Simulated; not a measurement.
# RbBr: energies, forces and stress near the listed structure, part 2 of 2

Aim: see how energy, forces, stress and gap of RbBr answer to moves of single atoms, further strains and shifts, distortions that keep the symmetry. Nothing is relaxed unless a step says so.

DFT PBE, scalar-relativistic, plane waves, PAW. Earlier steps stand in the parts before.

## Step 8: A run with other settings

The input, input.yaml:

```yaml
crystal:
  lattice:
    - [4.2607112023, 0.0, 0.0]
    - [0.0, 4.2607112023, 0.0]
    - [0.0, 0.0, 4.2607112023]
  atoms:
    - { symbol: Rb, position: [0.0, 0.0, 0.0] }
    - { symbol: Br, position: [0.5, 0.5, 0.5] }
basis:
  ecutwfc: 420
kpoints:
  mp_grid: { grid: [6, 6, 6] }
hamiltonian:
  xc: pbe
scf:
  occupations: { method: gaussian, width: 0.02 }
  convergence: { dr2_threshold: 1.0e-16 }
  max_iter: 80
output:
  forces: true
  eigenvalues: true
  stress: true
```

Command:

```console
$ dft run input.yaml --threads 1 --pin off --max-ram 1331MiB --backend cpu --events-out ev --progress --plain --runs-dir out
```

The log of the run, shortened:

```text
Warning: RAYON_NUM_THREADS=1 ignored (pool sized by the plan → 1); use --threads N
[...]
Pseudopotentials: kind: paw
Pseudopotential: Rb, paw, valence charge 9, recommended cutoff 420 eV (normal), Rb.paw
Pseudopotential: Br, paw, valence charge 7, recommended cutoff 420 eV (normal), Br.paw
Functional definition: PBE
[...]
Crystal: 2 atoms, lattice volume = 77.348 Å³
Basis set: ecut = 420 eV, 1503 PW (Γ), exchange–correlation on 60×60×60 points (8 copies of the dense FFT grid, shifted against one another)
Bands: 12, of which v1, the nominal top of the filled ones, is band 8 counted from 1 (7 counted from 0)
Symmetry: 48 space group operations
Space group: Pm-3m (ITA 221), of the structure as read, at distance tolerance 4.3e-5 Å
k-points: 20 of 216
[...]
SCF iter   1: F=—  HF=-6053.953322 eV  |F-HF|=—  |Δ(HF+E_count)|=         —  Δρ=2.93e-4  dr2=5.03e-5  ethr=1.77e-3  ⟨swp⟩=8.6  Hψ=1729  notcnv=0
[...]
SCF iter  12: F=-6053.953984 eV  HF=-6053.953984 eV  |F-HF|=1.82e-12  |Δ(HF+E_count)|=  9.09e-13  Δρ=3.25e-10  dr2=5.51e-17  ethr=1.00e-12  ⟨swp⟩=2.1  Hψ=858  notcnv=0
[...]
SCF converged after 12 iterations
Free energy (F): -6053.953984 eV
[...]
E sigma→0 (E₀):  -6053.953984 eV
Fermi energy:    3.888895 eV
[...]
--- Forces (eV/Å), atoms counted from 1 ---
  atom   1  Rb    -0.00000000     0.00000000     0.00000000
  atom   2  Br     0.00000000    -0.00000000     0.00000000
[...]
--- Stress (GPa, compression-positive) ---
       -0.565262      -0.000000       0.000000
       -0.000000      -0.565262       0.000000
        0.000000       0.000000      -0.565262
  P = ⅓ Tr σ = -0.5653 GPa (-5.653 kbar)
--- Band table (eV; the first three rows and the last of 20) ---
  k-point 0: bands = ["-23.2655", "-10.4710", "-7.2592", "-7.2592", "-7.2592", "1.8521", "1.8521", "1.8521", "5.7793", "7.6665", "7.6665", "11.6542"]
[...]
```

It took 3.4 s on 1 thread of an x86-64 CPU, shared host; peak memory 0.32 GiB.

## Step 9: A look at that input

The program finished normally. That alone doesn't make the input a sound one.

The suspect setting: scf.convergence.dr2_threshold is 1.0e-16. The risk: threshold needlessly tight. No harm here: the energy lies within 1 meV an atom of the sound run's.

To undo it: delete scf.convergence.dr2_threshold (the default then holds).

| run | ending | energy change | pressure (GPa) | gap (eV) | force (eV/Å) | cycles | time |
| --- | --- | --- | --- | --- | --- | --- | --- |
| step 7 | converged | 0 | -0.6 | 3.78 | 0.00 | 8 | 3.6 s |
| altered | converged | 0.0 meV/atom | -0.6 | 3.78 | 0.00 | 12 | 3.4 s |

The changed convergence setting doesn't alter the result here (within 0.5 meV/atom).

## Step 10: One atom moved

The change: atom 1 (Rb) moved by 0.15 Å.

The input, input.yaml:

```yaml
crystal:
  lattice:
    - [4.1260773, 0.0, 0.0]
    - [0.0, 4.1260773, 0.0]
    - [0.0, 0.0, 4.1260773]
  atoms:
    - { symbol: Rb, position: [0.0180558905, 0.0280872101, -0.014379275] }
    - { symbol: Br, position: [0.5, 0.5, 0.5] }
basis:
  ecutwfc: 420
kpoints:
  mp_grid: { grid: [6, 6, 6] }
hamiltonian:
  xc: pbe
scf:
  occupations: { method: gaussian, width: 0.02 }
output:
  forces: true
  stress: true
  eigenvalues: true
```

Command:

```console
$ dft run input.yaml --threads 1 --pin off --max-ram 1331MiB --backend cpu --events-out ev --progress --plain --runs-dir out
```

The log of the run, shortened:

```text
Warning: RAYON_NUM_THREADS=1 ignored (pool sized by the plan → 1); use --threads N
[...]
[... 4 set-up lines as earlier in the session ...]
[...]
Crystal: 2 atoms, lattice volume = 70.244 Å³
Basis set: ecut = 420 eV, 1357 PW (Γ), exchange–correlation on 60×60×60 points (8 copies of the dense FFT grid, shifted against one another)
Bands: 12, of which v1, the nominal top of the filled ones, is band 8 counted from 1 (7 counted from 0)
Symmetry: 1 space group operations
Space group: P1 (ITA 1), of the structure as read, at distance tolerance 4.1e-5 Å
k-points: 112 of 216 (time reversal used)
[...]
SCF iter   1: F=—  HF=-6053.941728 eV  |F-HF|=—  |Δ(HF+E_count)|=         —  Δρ=3.51e-4  dr2=9.90e-5  ethr=1.77e-3  ⟨swp⟩=8.6  Hψ=9860  notcnv=0
[...]
SCF iter   6: F=-6053.942219 eV  HF=-6053.942219 eV  |F-HF|=2.97e-9  |Δ(HF+E_count)|=   3.68e-8  Δρ=2.47e-6  dr2=5.03e-9  ethr=1.66e-10  ⟨swp⟩=2.5  Hψ=4910  notcnv=0
[...]
SCF converged after 6 iterations
Free energy (F): -6053.942219 eV
[...]
E sigma→0 (E₀):  -6053.942219 eV
Fermi energy:    4.778711 eV
[...]
--- Forces (eV/Å), atoms counted from 1 ---
  atom   1  Rb    -0.06422648    -0.09750609     0.05147486
  atom   2  Br     0.06422289     0.09750385    -0.05147073
[...]
--- Stress (GPa, compression-positive) ---
        0.920404       0.090418      -0.047552
        0.090418       0.902042      -0.072410
       -0.047552      -0.072410       0.925351
  P = ⅓ Tr σ = 0.9159 GPa (9.159 kbar)
--- Band table (eV; the first three rows and the last of 112) ---
  k-point 0: bands = ["-22.3569", "-9.8813", "-6.3382", "-6.3380", "-6.3372", "2.5764", "2.5803", "2.5862", "6.8248", "8.3343", "8.3565", "12.6645"]
[...]
```

It took 14 s on 1 thread of an x86-64 CPU, shared host; peak memory 0.42 GiB.

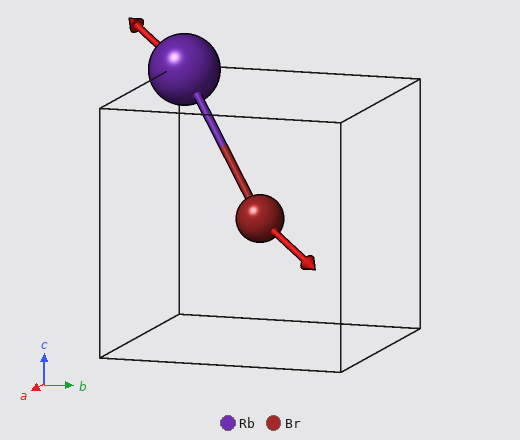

The distorted cell with the forces as red arrows; the longest stands for 0.13 eV/Å.

## Step 11: A distortion of lower symmetry

Against the listed cell: strain xx, yy, zz, yz, xz, xy = +0.6, +6.1, -0.1, +0.0, +4.0, +0.0 %; atoms moved by 0.15 Å root mean square, at most 0.15 Å.

The input, input.yaml:

```yaml
crystal:
  lattice:
    - [4.1512876323, 0.0, 0.165043092]
    - [0.0, 4.3795422285, 0.0]
    - [0.165043092, 0.0, 4.1214148327]
  atoms:
    - { symbol: Rb, position: [0.0, 0.036354142, 0.0] }
    - { symbol: Br, position: [0.5, 0.463645858, 0.5] }
basis:
  ecutwfc: 420
kpoints:
  mp_grid: { grid: [6, 6, 6] }
hamiltonian:
  xc: pbe
scf:
  occupations: { method: gaussian, width: 0.02 }
output:
  forces: true
  stress: true
  eigenvalues: true
  write_density: true
  write_potential: true
  elf: true
  volumetric_format: npy
```

Command:

```console
$ dft run input.yaml --threads 1 --pin off --max-ram 1331MiB --backend cpu --events-out ev --progress --plain --runs-dir out
```

The log of the run, shortened:

```text
Warning: RAYON_NUM_THREADS=1 ignored (pool sized by the plan → 1); use --threads N
[...]
[... 4 set-up lines as earlier in the session ...]
[...]
Crystal: 2 atoms, lattice volume = 74.811 Å³
Basis set: ecut = 420 eV, 1441 PW (Γ), exchange–correlation on 60×60×60 points (8 copies of the dense FFT grid, shifted against one another)
Bands: 12, of which v1, the nominal top of the filled ones, is band 8 counted from 1 (7 counted from 0)
[... 1 set-up line as earlier in the session ...]
Space group: P2 (ITA 3), of the structure as read, at distance tolerance 4.2e-5 Å
k-points: 80 of 216 (time reversal used)
[...]
SCF iter   1: F=—  HF=-6053.909698 eV  |F-HF|=—  |Δ(HF+E_count)|=         —  Δρ=3.53e-4  dr2=1.18e-4  ethr=1.77e-3  ⟨swp⟩=8.9  Hψ=7125  notcnv=0
[...]
SCF iter   6: F=-6053.910195 eV  HF=-6053.910195 eV  |F-HF|=2.55e-11  |Δ(HF+E_count)|=   3.86e-9  Δρ=4.60e-7  dr2=2.39e-10  ethr=1.92e-11  ⟨swp⟩=6.0  Hψ=5864  notcnv=0
[...]
SCF converged after 6 iterations
Free energy (F): -6053.910195 eV
[...]
E sigma→0 (E₀):  -6053.910195 eV
Fermi energy:    4.201502 eV
[...]
--- Forces (eV/Å), atoms counted from 1 ---
  atom   1  Rb     0.00000000    -0.19438175     0.00000000
  atom   2  Br     0.00000000     0.19437182    -0.00000000
[...]
--- Stress (GPa, compression-positive) ---
        0.808941       0.000000      -0.446592
        0.000000      -0.685643       0.000000
       -0.446592       0.000000       1.001786
  P = ⅓ Tr σ = 0.3750 GPa (3.750 kbar)
--- Band table (eV; the first three rows and the last of 80) ---
  k-point 0: bands = ["-22.9281", "-10.2975", "-6.9348", "-6.9211", "-6.9050", "1.8853", "2.1278", "2.2056", "6.1146", "7.9769", "8.0025", "11.7431"]
[...]
```

It took 15 s on 1 thread of an x86-64 CPU, shared host; peak memory 0.39 GiB.

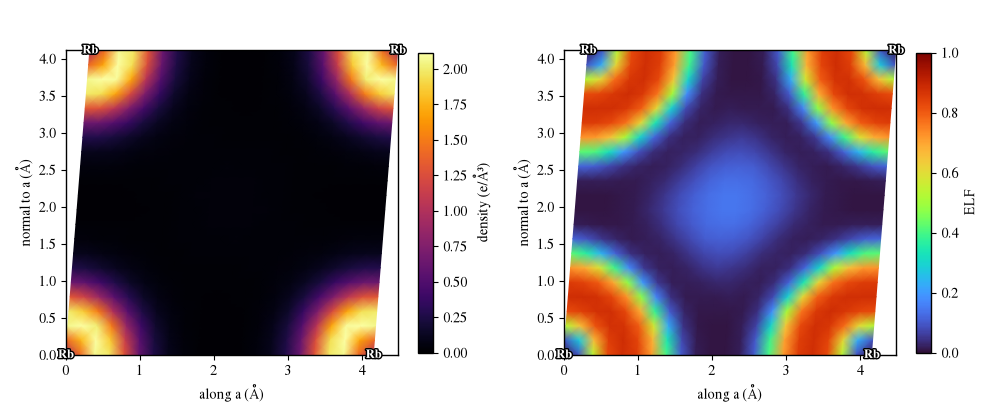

Density (left) and ELF (right) in a lattice plane of the grid's cell (edges 4.15 and 4.12 Å, at 0.036 of the third edge), which holds Rb. Only atoms in the plane are labelled. Both are smooth fields of the valence electrons: close to the nuclei they are not physical.

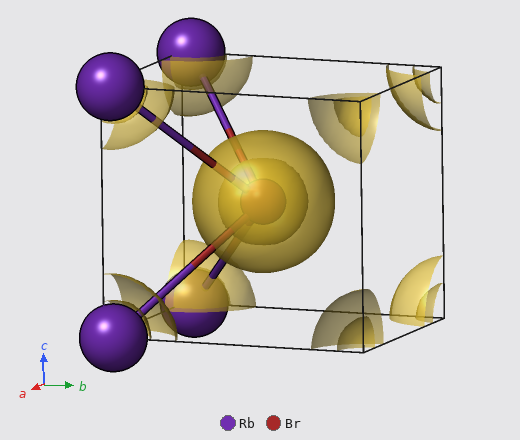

Surface of ELF = 0.83, drawn in one cell.

Outside the cores ELF peaks at 0.89 in the shell around Br, 0.9 Å from Br.

## Step 12: All points side by side

This closing draws on all 2 parts.

```
step                                  case  energy (meV/atom)  pressure (GPa)  largest force (eV/Å)  gap on the mesh (eV)
   2  a distortion that keeps the symmetry               +0.0             2.9                  0.00                  4.43
   4        a distortion of lower symmetry              -15.7             1.5                  0.07                  3.95
   7  a distortion that keeps the symmetry              -35.7            -0.6                  0.00                  3.78
  10                        one atom moved              -29.8             0.9                  0.13                  4.09
  11        a distortion of lower symmetry              -13.8             0.4                  0.19                  3.83
```

Energies are counted from step 2, with the smearing taken to zero. 

**Reading.** Among the distorted cells of the listed formula and level the largest force, 0.19 eV/Å, comes in step 11, shared by 2 atoms. The pressure is 2.9 GPa in the smallest cell and -0.6 GPa in the largest; between them shape and moved atoms count too. Among the distorted cells of the listed formula and level the gap runs from 3.78 eV to 4.43 eV.

These are semilocal Kohn-Sham gaps, which aren't the measured quantity. Such gaps usually fall short of the measured ones.
